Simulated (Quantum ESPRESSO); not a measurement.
# How the atoms sit in K₂PtCl₄

K₂PtCl₄, tetragonal, space group P4/mmm (No. 123), a = 6.815 Å and c = 4.007 Å. Cell and atoms were relaxed with PBEsol with D3(BJ) dispersion in Quantum ESPRESSO.

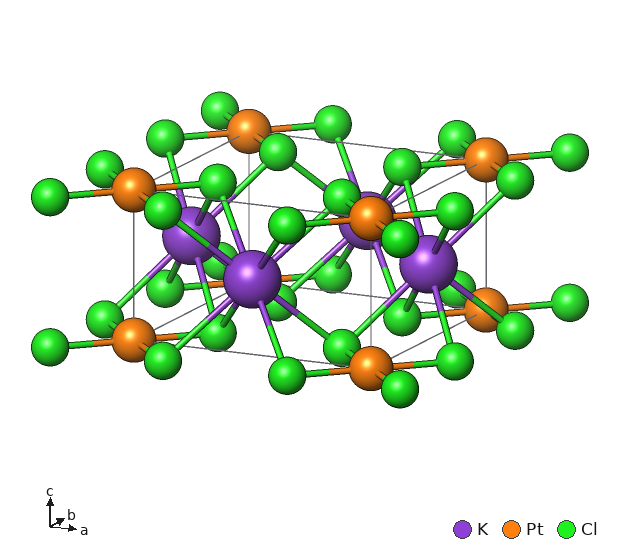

Thin lines mark the conventional cell. Atoms beyond the cell are drawn where they complete the neighbours of those inside.

Each K has eight Cl neighbours, 3.14 Å away, at the corners of a distorted cube. Each Pt has four Cl neighbours, 2.29 Å away, in a flat square. The KCl₈ cubes share faces, edges and corners with one another. Each Cl is bound to four K and one Pt. Taken together, the bonds run through the whole crystal in three dimensions.

With 1 formula unit in a cell of 186.1 Å³ the density is 3.70 g/cm³.

Measured cost: 14 min on 4 MPI ranks of Arm Neoverse V2, shared host (Quantum ESPRESSO's pw.x, cell relaxation, PBEsol+D3(BJ), K2PtCl4, 7 atoms, k-mesh 4×4×6, cutoff 1142.9 eV).

[This study's Quantum ESPRESSO runs used version 7.5.]
